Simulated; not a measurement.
# LaBe: what a guessed cell relaxes into

The task: take a trial cell of LaBe to zero force and stress.

Computed with an electronic-structure code (DFT PBE, scalar-relativistic, plane waves, PAW, unless a step's input says otherwise).

## Step 1: The system as given

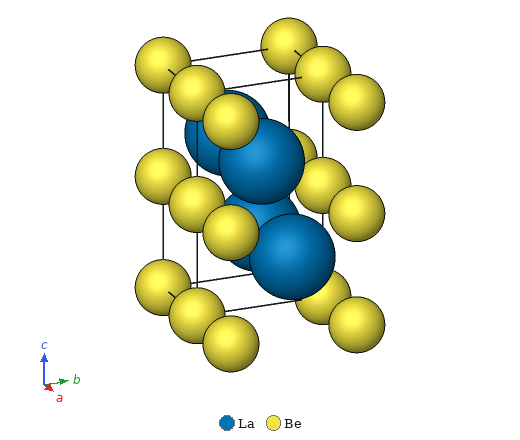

Start, viewed slightly off an axis; lanthanum blue, beryllium yellow. 2×1×1 cells are drawn. Atoms on the faces are drawn again on the opposite ones.

Coordinates:

```cif
data_structure
_symmetry_space_group_name_H-M 'P6_3/mmc'
_symmetry_Int_Tables_number 194
_cell_length_a 3.7695
_cell_length_b 3.7695
_cell_length_c 5.0551
_cell_angle_alpha 90.000
_cell_angle_beta 90.000
_cell_angle_gamma 120.000
_cell_volume 62.21
loop_
_atom_site_label
_atom_site_type_symbol
_atom_site_symmetry_multiplicity
_atom_site_Wyckoff_symbol
_atom_site_fract_x
_atom_site_fract_y
_atom_site_fract_z
_atom_site_occupancy
La1 La 2 c 0.33333 0.66667 0.25000 1
Be1 Be 2 a 0.00000 0.00000 0.00000 1
```

The cell is invented: species swapped into a database cell of CoSb (P6_3/mmc, No. 194), with Be on the Co sites and La on the Sb sites. The dimensions are guesses.

## Step 2: Probe: one point on a coarse mesh

Contents of input.yaml:

```yaml
crystal:
  lattice:
    - [3.76950639, 0.0, 0.0]
    - [-1.8847532, 3.26448829, 0.0]
    - [0.0, 0.0, 5.05514321]
  atoms:
    - { symbol: La, position: [0.33333333, 0.66666667, 0.25] }
    - { symbol: La, position: [0.66666667, 0.33333333, 0.75] }
    - { symbol: Be, position: [0.0, 0.0, 0.0] }
    - { symbol: Be, position: [0.0, 0.0, 0.5] }
basis:
  ecutwfc: 420
kpoints:
  mp_grid: { grid: [6, 6, 4] }
hamiltonian:
  xc: pbe
scf:
  occupations: { method: gaussian, width: 0.1 }
  lower_state_search: "off"
output:
  forces: true
  stress: true
  eigenvalues: true
```

Started as:

```sh
dft run input.yaml --threads 1 --pin off --max-ram 2560MiB --backend cpu --events-out ev --progress --plain --runs-dir out
```

Log (excerpt; [...] marks lines left out):

```text
Warning: RAYON_NUM_THREADS=1 ignored (pool sized by the plan → 1); use --threads N
[...]
Pseudopotentials: kind: paw
Pseudopotential: La, paw, valence charge 11, recommended cutoff 420 eV (normal), La.paw
Pseudopotential: Be, paw, valence charge 2, recommended cutoff 420 eV (normal), Be.paw
Functional definition: PBE
[...]
Crystal: 4 atoms, lattice volume = 62.206 Å³
Basis set: ecut = 420 eV, 1253 PW (Γ), exchange–correlation on 54×54×72 points (8 copies of the dense FFT grid, shifted against one another)
Bands: 17, of which v1, the nominal top of the filled ones, is band 13 counted from 1 (12 counted from 0)
Symmetry: 24 space group operations
Space group: P63/mmc (ITA 194), of the structure as read, at distance tolerance 4.0e-5 Å
[...]
E sigma→0 (E₀):  -12679.908640 eV
Entropy (-TS):   -0.027786 eV (-6.947 meV/atom)
Fermi energy:    15.263877 eV
[...]
--- Forces (eV/Å), atoms counted from 1 ---
  atom   1  La    -0.00000000    -0.00000000     0.00000000
  atom   2  La     0.00000000     0.00000000     0.00000000
  atom   3  Be    -0.00000000     0.00000000     0.00000000
  atom   4  Be     0.00000000    -0.00000000     0.00000000
[...]
--- Stress (GPa, compression-positive) ---
       46.644655      -0.000000       0.000000
        0.000000      46.644655       0.000000
        0.000000       0.000000      25.686405
  P = ⅓ Tr σ = 39.6586 GPa (396.586 kbar)
--- Band table (eV; the first three rows and the last of 21) ---
  k-point 0: bands = ["-16.5578", "-15.7873", "-1.8898", "0.0261", "0.0261", "0.6126", "0.6126", "1.3095", "10.5777", "11.4083", "13.9730", "13.9730", "15.6227", "15.6227", "16.7285", "16.7285", "16.7896"]
[...]
```

Run time: 1.5 s. Hardware: 1 thread of Arm Neoverse V2, shared host; peak memory 0.32 GiB.

From the probe: pressure 39.7 GPa, largest force 0.00 eV/Å, gap on this mesh none (metal). A cheap, loose relaxation comes first.

## Step 3: Coarse relaxation

Edit input.yaml of step 2 so:

```diff
@@ -23 +23,6 @@
   eigenvalues: true
+relax:
+  adjacent_minimum: "off"
+  f_tol: 0.04
+  max_steps: 70
+  cell: { stress_tol: 0.4 }
```

Started as:

```sh
dft run input.yaml --threads 1 --pin off --max-ram 2560MiB --backend cpu --events-out ev --progress --plain --runs-dir out
```

Log:

```text
Warning: RAYON_NUM_THREADS=1 ignored (pool sized by the plan → 1); use --threads N
Engine: dft, aarch64-unknown-linux-gnu
Pseudopotentials: kind: paw
Pseudopotential: La, paw, valence charge 11, recommended cutoff 420 eV (normal), La.paw
Pseudopotential: Be, paw, valence charge 2, recommended cutoff 420 eV (normal), Be.paw
Functional definition: PBE
  parameter kappa = 0.804
  parameter beta = 0.06672455060314922
  exchange = pbe_x(kappa = kappa, mu = beta*pi^2/3)
  correlation = pbe_c(beta = beta)
Crystal: 4 atoms, lattice volume = 62.206 Å³
Basis set: ecut = 420 eV, 1253 PW (Γ), exchange–correlation on 54×54×72 points (8 copies of the dense FFT grid, shifted against one another)
Bands: 17, of which v1, the nominal top of the filled ones, is band 13 counted from 1 (12 counted from 0)
Symmetry: 24 space group operations
Space group: P63/mmc (ITA 194), of the structure as read, at distance tolerance 4.0e-5 Å
k-points: 21 of 144
Non-local potential: La, projectors of the file, l = 0: 3, l = 1: 2, l = 2: 2, l = 3: 3
Non-local potential: Be, projectors of the file, l = 0: 2, l = 1: 2, l = 2: 1
PAW form: soft (Blöchl's): semilocal exchange-correlation on the pseudo side does not see the compensation charge
PAW one-centre angular grid: La, 590 points (default); XC on 64 Gauss nodes
PAW one-centre angular grid: Be, 110 points (default); XC on 64 Gauss nodes
Initial density: superposition of atomic densities (neutral atoms: chi_scale 0, normalization atom), corrected by the library's trained network
Initial wavefunctions: pseudopotential atomic-orbital guess
Functional: x = pbe(κ = 0.804, μ = 0.2195149727645171), c = pbe(β = 0.06672455060314922)
SCF iter   1: F=—  HF=-12679.929335 eV  |F-HF|=—  |Δ(HF+E_count)|=         —  Δρ=7.63e-3  dr2=2.99e-2  ethr=1.77e-3  ⟨swp⟩=6.1  Hψ=2061  notcnv=0
preconditioner: auto → Kerker (q_TF=auto, 2.359 Å⁻¹)  [metal: Δε(μ)=0.083 eV  Ē_g=10.626 eV  σ=0.100 eV  W_gap=0.43  n_scr=20 (ndim 8)  ℏωp=22.1 eV  f_vac=0.000  D(μ)=5.64/eV (n_scr^D=72)]
SCF iter   2: F=—  HF=-12679.923918 eV  |F-HF|=—  |Δ(HF+E_count)|=   5.42e-3  Δρ=4.29e-3  dr2=9.69e-3  ethr=1.15e-4  ⟨swp⟩=2.3  Hψ=859  notcnv=0  defer=2
SCF iter   3: F=—  HF=-12679.922431 eV  |F-HF|=—  |Δ(HF+E_count)|=   1.49e-3  Δρ=5.63e-4  dr2=1.73e-4  ethr=3.73e-5  ⟨swp⟩=2.7  Hψ=693  notcnv=0  defer=2
SCF iter   4: F=—  HF=-12679.922477 eV  |F-HF|=—  |Δ(HF+E_count)|=   4.62e-5  Δρ=2.13e-4  dr2=4.02e-5  ethr=6.65e-7  ⟨swp⟩=2.3  Hψ=585  notcnv=0  defer=2
SCF iter   5: F=—  HF=-12679.922534 eV  |F-HF|=—  |Δ(HF+E_count)|=   5.67e-5  Δρ=6.26e-5  dr2=3.92e-6  ethr=1.54e-7  ⟨swp⟩=2.0  Hψ=487  notcnv=0  defer=2
SCF iter   6: F=-12679.922534 eV  HF=-12679.922534 eV  |F-HF|=1.24e-9  |Δ(HF+E_count)|=   3.77e-8  Δρ=8.73e-6  dr2=3.63e-8  ethr=3.85e-10  ⟨swp⟩=5.1  Hψ=1784  notcnv=0
SCF 1 converged in 6 iterations: F = -12679.922534 eV  dr2 = 3.63e-8
relax step   1: F+E_penalty+E_count = -12679.92253358 eV  Δ(F+E_penalty+E_count) = +0.000e0 eV  max|allowed force component| = 1.480e-16 eV/Å  Δτ_max = 0.0000 Å  P = +39.659 GPa  Ω = 62.206 Å³  (6 SCF iters, dr2 threshold 1.00e-7 eV, accepted)
Crystal: 4 atoms, lattice volume = 70.323 Å³
Basis set: ecut = 420 eV, 1409 PW (Γ), exchange–correlation on 54×54×72 points (8 copies of the dense FFT grid, shifted against one another)
Initial density: handed on by an earlier stage of this run
Initial wavefunctions: those handed on with the density
iter 1 solved again at ethr=9.55e-4 eV; its pass at ethr=3.10e-3 eV (dr2=2.48e-1 eV) is discarded
SCF iter   1: F=—  HF=-12681.776380 eV  |F-HF|=—  |Δ(HF+E_count)|=         —  Δρ=1.41e-2  dr2=2.51e-1  ethr=9.55e-4  ⟨swp⟩=1.0  Hψ=3154  notcnv=0
preconditioner: auto → Resta (q_TF=auto, 2.311 Å⁻¹)  ε∞=4.9  [insulator: Δε(μ)=0.112 eV  Ē_g=10.496 eV  σ=0.100 eV  W_gap=0.57  n_scr=20 (ndim 8)  ℏωp=20.8 eV  f_vac=0.000  D(μ)=4.81/eV (n_scr^D=52)  ε∞_Penn≈4.9]
SCF iter   2: F=—  HF=-12681.702980 eV  |F-HF|=—  |Δ(HF+E_count)|=   7.34e-2  Δρ=5.71e-3  dr2=3.92e-2  ethr=9.55e-4  ⟨swp⟩=3.6  Hψ=615  notcnv=0
preconditioner: auto → Kerker (q_TF=auto, 2.311 Å⁻¹)  [metal: Δε(μ)=0.096 eV  Ē_g=10.498 eV  σ=0.100 eV  W_gap=0.49  n_scr=20 (ndim 8)  ℏωp=20.8 eV  f_vac=0.000  D(μ)=4.75/eV (n_scr^D=52)]
SCF iter   3: F=—  HF=-12681.690891 eV  |F-HF|=—  |Δ(HF+E_count)|=   1.21e-2  Δρ=8.23e-4  dr2=4.52e-4  ethr=1.51e-4  ⟨swp⟩=3.2  Hψ=730  notcnv=0
SCF iter   4: F=—  HF=-12681.690841 eV  |F-HF|=—  |Δ(HF+E_count)|=   4.94e-5  Δρ=2.80e-4  dr2=8.26e-5  ethr=1.74e-6  ⟨swp⟩=2.8  Hψ=668  notcnv=0
SCF iter   5: F=—  HF=-12681.690843 eV  |F-HF|=—  |Δ(HF+E_count)|=   1.37e-6  Δρ=7.45e-5  dr2=6.71e-6  ethr=3.18e-7  ⟨swp⟩=2.2  Hψ=506  notcnv=0
SCF iter   6: F=—  HF=-12681.690841 eV  |F-HF|=—  |Δ(HF+E_count)|=   1.55e-6  Δρ=2.10e-5  dr2=4.62e-7  ethr=2.58e-8  ⟨swp⟩=2.6  Hψ=580  notcnv=0
SCF iter   7: F=-12681.690841 eV  HF=-12681.690841 eV  |F-HF|=2.24e-9  |Δ(HF+E_count)|=   1.46e-7  Δρ=1.76e-6  dr2=3.42e-9  ethr=1.54e-9  ⟨swp⟩=7.5  Hψ=2098  notcnv=0
SCF 2 converged in 7 iterations: F = -12681.690841 eV  dr2 = 3.42e-9
relax step   2: F+E_penalty+E_count = -12681.69084090 eV  Δ(F+E_penalty+E_count) = -1.768e0 eV  max|allowed force component| = 1.110e-16 eV/Å  Δτ_max = 0.0000 Å  P = +25.183 GPa  Ω = 70.323 Å³  energy of the carried Pulay correction = -9.566e-4 eV  (7 SCF iters, dr2 threshold 4.00e-7 eV, accepted)
Crystal: 4 atoms, lattice volume = 77.330 Å³
Basis set: ecut = 420 eV, 1481 PW (Γ), exchange–correlation on 54×54×72 points (8 copies of the dense FFT grid, shifted against one another)
iter 1 solved again at ethr=6.19e-4 eV; its pass at ethr=3.10e-3 eV (dr2=1.61e-1 eV) is discarded
SCF iter   1: F=—  HF=-12682.862323 eV  |F-HF|=—  |Δ(HF+E_count)|=         —  Δρ=9.88e-3  dr2=1.63e-1  ethr=6.19e-4  ⟨swp⟩=1.0  Hψ=3215  notcnv=0
preconditioner: auto → Kerker (q_TF=auto, 2.275 Å⁻¹)  [metal: Δε(μ)=0.042 eV  Ē_g=10.477 eV  σ=0.100 eV  W_gap=0.23  n_scr=20 (ndim 8)  ℏωp=19.8 eV  f_vac=0.000  D(μ)=5.73/eV (n_scr^D=60)]
SCF iter   2: F=—  HF=-12682.823951 eV  |F-HF|=—  |Δ(HF+E_count)|=   3.84e-2  Δρ=5.16e-3  dr2=4.59e-2  ethr=6.19e-4  ⟨swp⟩=3.8  Hψ=580  notcnv=0
SCF iter   3: F=—  HF=-12682.811647 eV  |F-HF|=—  |Δ(HF+E_count)|=   1.23e-2  Δρ=5.80e-4  dr2=3.20e-4  ethr=1.77e-4  ⟨swp⟩=3.7  Hψ=709  notcnv=0
SCF iter   4: F=—  HF=-12682.811455 eV  |F-HF|=—  |Δ(HF+E_count)|=   1.92e-4  Δρ=2.39e-4  dr2=8.99e-5  ethr=1.23e-6  ⟨swp⟩=2.0  Hψ=649  notcnv=0
SCF iter   5: F=—  HF=-12682.811442 eV  |F-HF|=—  |Δ(HF+E_count)|=   1.31e-5  Δρ=5.38e-5  dr2=4.17e-6  ethr=3.46e-7  ⟨swp⟩=2.1  Hψ=528  notcnv=0
SCF iter   6: F=—  HF=-12682.811442 eV  |F-HF|=—  |Δ(HF+E_count)|=   5.50e-7  Δρ=2.17e-5  dr2=7.74e-7  ethr=1.54e-9  ⟨swp⟩=8.9  Hψ=2547  notcnv=0
SCF iter   7: F=-12682.811441 eV  HF=-12682.811441 eV  |F-HF|=8.82e-9  |Δ(HF+E_count)|=   2.19e-7  Δρ=2.58e-6  dr2=1.12e-8  ethr=1.54e-9  ⟨swp⟩=7.4  Hψ=2051  notcnv=0
SCF 3 converged in 7 iterations: F = -12682.811441 eV  dr2 = 1.12e-8
relax step   3: F+E_penalty+E_count = -12682.81144129 eV  Δ(F+E_penalty+E_count) = -1.121e0 eV  max|allowed force component| = 6.939e-17 eV/Å  Δτ_max = 0.0000 Å  P = +15.220 GPa  Ω = 77.330 Å³  energy of the carried Pulay correction = -1.707e-3 eV  (7 SCF iters, dr2 threshold 4.00e-7 eV, accepted)
[... from here on, the SCF cycles and remarks between the steps are left out ...]
relax step   4: F+E_penalty+E_count = -12683.58396563 eV  Δ(F+E_penalty+E_count) = -7.725e-1 eV  max|allowed force component| = 3.701e-17 eV/Å  Δτ_max = 0.0000 Å  P = +8.811 GPa  Ω = 83.590 Å³  energy of the carried Pulay correction = -2.330e-3 eV  (6 SCF iters, dr2 threshold 4.00e-7 eV, accepted)
relax step   5: F+E_penalty+E_count = -12684.13682146 eV  Δ(F+E_penalty+E_count) = -5.529e-1 eV  max|allowed force component| = 2.313e-17 eV/Å  Δτ_max = 0.0000 Å  P = +5.518 GPa  Ω = 85.481 Å³  energy of the carried Pulay correction = -2.547e-3 eV  (7 SCF iters, dr2 threshold 4.00e-7 eV, accepted)
relax step   6: F+E_penalty+E_count = -12684.57651636 eV  Δ(F+E_penalty+E_count) = -4.397e-1 eV  max|allowed force component| = 2.255e-17 eV/Å  Δτ_max = 0.0000 Å  P = +2.823 GPa  Ω = 86.770 Å³  energy of the carried Pulay correction = -2.706e-3 eV  (7 SCF iters, dr2 threshold 4.00e-7 eV, accepted)
relax step   7: F+E_penalty+E_count = -12684.79711723 eV  Δ(F+E_penalty+E_count) = -2.206e-1 eV  max|allowed force component| = 1.214e-17 eV/Å  Δτ_max = 0.0000 Å  P = +1.849 GPa  Ω = 86.717 Å³  energy of the carried Pulay correction = -2.743e-3 eV  (6 SCF iters, dr2 threshold 4.00e-7 eV, accepted)
relax step   8: F+E_penalty+E_count = -12684.86225473 eV  Δ(F+E_penalty+E_count) = -6.514e-2 eV  max|allowed force component| = 4.337e-18 eV/Å  Δτ_max = 0.0000 Å  P = -2.254 GPa  Ω = 92.190 Å³  energy of the carried Pulay correction = -3.240e-3 eV  (7 SCF iters, dr2 threshold 4.00e-7 eV, accepted)
relax step   9: F+E_penalty+E_count = -12684.89136993 eV  Δ(F+E_penalty+E_count) = -2.912e-2 eV  max|allowed force component| = 2.544e-17 eV/Å  Δτ_max = 0.0000 Å  P = -0.380 GPa  Ω = 88.511 Å³  energy of the carried Pulay correction = -2.949e-3 eV  (6 SCF iters, dr2 threshold 4.00e-7 eV, accepted)
relax step  10: F+E_penalty+E_count = -12684.89812275 eV  Δ(F+E_penalty+E_count) = -6.753e-3 eV  max|allowed force component| = 7.228e-18 eV/Å  Δτ_max = 0.0000 Å  P = +0.221 GPa  Ω = 87.960 Å³  energy of the carried Pulay correction = -2.887e-3 eV  (4 SCF iters, dr2 threshold 4.00e-7 eV, accepted)
relax step  11: F+E_penalty+E_count = -12684.89996722 eV  Δ(F+E_penalty+E_count) = -1.844e-3 eV  max|allowed force component| = 4.337e-18 eV/Å  Δτ_max = 0.0000 Å  P = -0.035 GPa  Ω = 88.185 Å³  energy of the carried Pulay correction = -2.911e-3 eV  (3 SCF iters, dr2 threshold 4.00e-7 eV, accepted)
relax step  12: F+E_penalty+E_count = -12685.11785711 eV  Δ(F+E_penalty+E_count) = -2.179e-1 eV  max|allowed force component| = 4.626e-18 eV/Å  Δτ_max = 0.0000 Å  P = +2.231 GPa  Ω = 88.185 Å³  stress off target by 3.19e0 GPa  SCF on the basis re-selected at this cell (its energy is not comparable with the rows above)  (6 SCF iters)
relax step  13: F+E_penalty+E_count = -12685.15781174 eV  Δ(F+E_penalty+E_count) = -3.995e-2 eV  max|allowed force component| = 2.053e-17 eV/Å  Δτ_max = 0.0000 Å  P = +0.390 GPa  Ω = 91.685 Å³  energy of the carried Pulay correction = -2.873e-4 eV  (5 SCF iters, dr2 threshold 4.00e-7 eV, accepted)
relax step  14: F+E_penalty+E_count = -12685.16757293 eV  Δ(F+E_penalty+E_count) = -9.761e-3 eV  max|allowed force component| = 6.939e-18 eV/Å  Δτ_max = 0.0000 Å  P = -0.386 GPa  Ω = 93.498 Å³  energy of the carried Pulay correction = -4.886e-4 eV  (5 SCF iters, dr2 threshold 4.00e-7 eV, accepted)
relax step  15: F+E_penalty+E_count = -12685.16927465 eV  Δ(F+E_penalty+E_count) = -1.702e-3 eV  max|allowed force component| = 1.156e-17 eV/Å  Δτ_max = 0.0000 Å  P = -0.142 GPa  Ω = 93.055 Å³  energy of the carried Pulay correction = -4.381e-4 eV  (4 SCF iters, dr2 threshold 4.00e-7 eV, accepted)
iter 1 solved again at ethr=7.38e-8 eV; its pass at ethr=3.10e-3 eV (dr2=1.92e-5 eV) is discarded
SCF iter   1: F=—  HF=-12685.169697 eV  |F-HF|=—  |Δ(HF+E_count)|=         —  Δρ=2.98e-5  dr2=3.20e-7  ethr=7.38e-8  ⟨swp⟩=4.3  Hψ=3617  notcnv=0
preconditioner: auto → Kerker (q_TF=auto, 2.206 Å⁻¹)  [metal: Δε(μ)=0.030 eV  Ē_g=10.795 eV  σ=0.100 eV  W_gap=0.17  n_scr=20 (ndim 8)  ℏωp=18.1 eV  f_vac=0.000  D(μ)=3.88/eV (n_scr^D=26)]
SCF iter   2: F=—  HF=-12685.169692 eV  |F-HF|=—  |Δ(HF+E_count)|=   4.91e-6  Δρ=1.70e-5  dr2=1.44e-7  ethr=1.23e-9  ⟨swp⟩=2.1  Hψ=531  notcnv=0
SCF iter   3: F=—  HF=-12685.169692 eV  |F-HF|=—  |Δ(HF+E_count)|=   1.69e-7  Δρ=2.72e-6  dr2=1.01e-8  ethr=5.52e-10  ⟨swp⟩=2.0  Hψ=465  notcnv=0
SCF iter   4: F=—  HF=-12685.169692 eV  |F-HF|=—  |Δ(HF+E_count)|=   2.29e-9  Δρ=1.02e-6  dr2=2.74e-9  ethr=9.85e-12  ⟨swp⟩=7.0  Hψ=1819  notcnv=0
SCF iter   5: F=-12685.169692 eV  HF=-12685.169692 eV  |F-HF|=1.07e-10  |Δ(HF+E_count)|=  5.95e-10  Δρ=2.73e-7  dr2=1.62e-10  ethr=9.85e-12  ⟨swp⟩=4.3  Hψ=1116  notcnv=0
SCF 16 converged in 5 iterations: F = -12685.169692 eV  dr2 = 1.62e-10
relax step  16: F+E_penalty+E_count = -12685.16969185 eV  Δ(F+E_penalty+E_count) = -4.172e-4 eV  max|allowed force component| = 1.590e-17 eV/Å  Δτ_max = 0.0000 Å  P = -0.145 GPa  Ω = 93.055 Å³  stress off target by 2.91e-1 GPa  SCF on the basis re-selected at this cell (its energy is not comparable with the rows above)  (5 SCF iters)
basis re-selected at this cell: Δ(F+E_penalty+E_count) = -4.172e-4 eV, ΔP = -0.003 GPa vs the last step (what re-selecting the basis moved, of the pressure what is left beyond the Pulay correction that the steps carried, after the strain that the cell walked since its last selection, with what the two solves' SCF thresholds leave and, on support functions, any second-order correction that the steps lacked; it is no measure of the basis error at this ecutwfc). This SCF's stress stands 2.91e-1 GPa from its target on what of the cell is left free (relax.cell.stress_tol is 4.00e-1 GPa) and its largest allowed force component is 1.59e-17 eV/Å (relax.f_tol is 4.00e-2 eV/Å): within both
SCF converged after 5 iterations
Free energy (F): -12685.169692 eV
Harris-Foulkes:  -12685.169692 eV  (|F-HF|=1.07e-10)
Internal energy: -12685.150269 eV  (E = F + TS)
E sigma→0 (E₀):  -12685.159980 eV
Entropy (-TS):   -0.019423 eV (-4.856 meV/atom)
Fermi energy:    9.817924 eV
--- Per-component energies (eV) ---
  E_band       = -90.015130
  E_kinetic    = 421.005908
  E_local      = -708.782538  (includes V_loc(G=0)·N_el)
  E_nonlocal   = 200.499904
  E_hartree    = 230.158104
  E_xc         = -315.638730
  E_vxc        = -333.352290  (∫ρ·V_xc dr)
  E_paw        = -10951.808739  (= ΣΔE_a)
  E_vpaw       = -129.702516  (= ΣTr[D̂ρ^β])
  E_aug_tail   = -0.000001  (compensation charges beyond the density's cutoff)
  E_ewald      = -1560.584177
  E_smearing   = -0.019423  (= −TS)
  E_closure    = -0.000000  (closes the sum)
  Σ components = -12685.169692   (vs F -12685.169692, Δ=0.00e0)
--- Forces (eV/Å), atoms counted from 1 ---
  atom   1  La    -0.00000000     0.00000000     0.00000000
  atom   2  La     0.00000000    -0.00000000     0.00000000
  atom   3  Be    -0.00000000     0.00000000     0.00000000
  atom   4  Be    -0.00000000    -0.00000000     0.00000000
  max |Σ_I F_I| component: 8.10e-18 eV/Å
--- Stress (GPa, compression-positive) ---
       -0.291326       0.000000       0.000000
        0.000000      -0.291326       0.000000
        0.000000       0.000000       0.146659
  P = ⅓ Tr σ = -0.1453 GPa (-1.453 kbar)
--- Band table (eV; the first three rows and the last of 21) ---
  k-point 0: bands = ["-22.9449", "-22.6381", "-6.9018", "-6.9018", "-6.7989", "-6.1617", "-6.1617", "-6.0271", "4.4100", "7.5944", "8.1733", "8.1733", "10.3024", "10.8456", "10.8765", "10.8765", "11.2201"]
  k-point 1: bands = ["-22.8917", "-22.6741", "-6.8472", "-6.7824", "-6.7824", "-6.3159", "-6.2561", "-6.2561", "4.9765", "7.5167", "8.0319", "8.0319", "9.7142", "9.7142", "10.6192", "11.0462", "11.3274"]
  k-point 2: bands = ["-22.7742", "-22.7742", "-6.7416", "-6.7416", "-6.5069", "-6.5069", "-6.5069", "-6.5069", "6.2764", "6.2764", "8.3787", "8.3787", "8.3787", "8.3787", "11.5051", "11.5051", "11.7305"]
  k-point 20: bands = ["-22.7703", "-22.7703", "-7.1973", "-7.1973", "-6.5740", "-6.5740", "-6.0366", "-6.0366", "6.6344", "6.6344", "8.4547", "8.4547", "11.0525", "11.0525", "11.0815", "11.0815", "11.5058"]
--- Relaxed structure (14 steps of the walk, 14 accepted, 2 SCFs on fresh bases) ---
  F+E_penalty+E_count = -12685.16969185 eV   max|allowed force component| = 1.590e-17 eV/Å   (the final SCF, on the basis selected at the relaxed cell)
  cell:  # Å, volume = 93.0546 Å³
    - [5.089359270611816, 3.89751675832341e-9, 0.0]
    - [-2.5446796386812567, 4.407514415386916, 0.0]
    - [0.0, 0.0, 4.148403621156897]
  atoms:
    - { symbol: La, position: [0.3333333333333333, 0.6666666666666666, 0.25] }
    - { symbol: La, position: [0.6666666666666667, 0.3333333333333333, 0.75] }
    - { symbol: Be, position: [1.2873401685111885e-34, 9.274837921297364e-35, 1.478298261628785e-35] }
    - { symbol: Be, position: [4.0883675219972383e-35, 2.081677311395331e-34, 0.5] }
```

Run time: 32 s. Hardware: 1 thread of Arm Neoverse V2, shared host; peak memory 0.36 GiB.

Relaxation path:

```
step  E - E(step 1) (eV/cell)  largest force component (eV/Å)  pressure (GPa)  volume (Å³)
   1                   0.0000                          0.0000           39.66        62.21
   2                  -1.7683                          0.0000           25.18        70.32
   3                  -2.8889                          0.0000           15.22        77.33
   4                  -3.6614                          0.0000            8.81        83.59
   5                  -4.2143                          0.0000            5.52        85.48
   6                  -4.6540                          0.0000            2.82        86.77
   7                  -4.8746                          0.0000            1.85        86.72
   8                  -4.9397                          0.0000           -2.25        92.19
   9                  -4.9688                          0.0000           -0.38        88.51
  10                  -4.9756                          0.0000            0.22        87.96
  11                  -4.9774                          0.0000           -0.03        88.19
  12                  -5.1953                          0.0000            2.23        88.19
  13                  -5.2353                          0.0000            0.39        91.69
  14                  -5.2450                          0.0000           -0.39        93.50
  15                  -5.2467                          0.0000           -0.14        93.05
  16                  -5.2472                          0.0000           -0.15        93.05
```

Step 1 is the start. Steps 12, 16 each repeat the geometry before them on a plane-wave basis chosen anew, so the energy can jump there without any move.

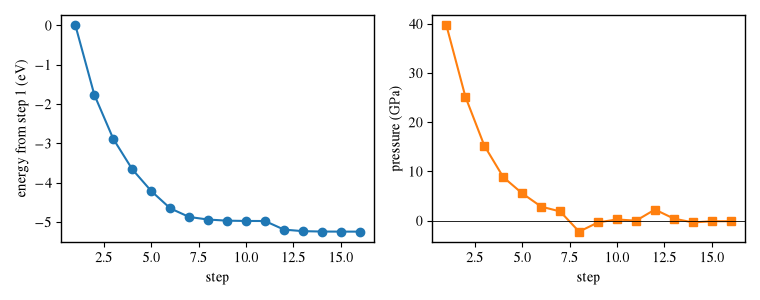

Energy and pressure along the relaxation.

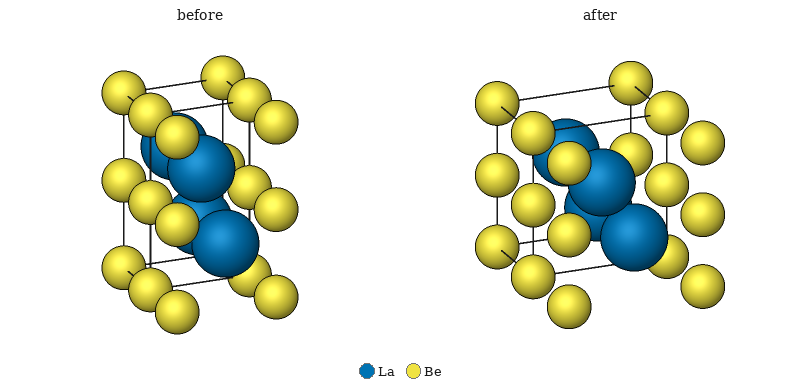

The structure before (left) and after (right) the relaxation, drawn at the same scale.

|  | before | after | change |
| --- | --- | --- | --- |
| a (Å) | 3.770 | 5.089 | +35.0 % |
| b (Å) | 3.770 | 5.089 | +35.0 % |
| c (Å) | 5.055 | 4.148 | -17.9 % |
| volume (Å³/atom) | 15.55 | 23.26 | +49.6 % |
| shortest distance (Å) | 2.517 | 2.074 | -17.6 % |
| space group (0.01 Å) | P6_3/mmc | P6_3/mmc | same |

The run keeps the 24 symmetry operations of the start, so it could not have lowered the symmetry.

(Part 1 of 2 ends here.)
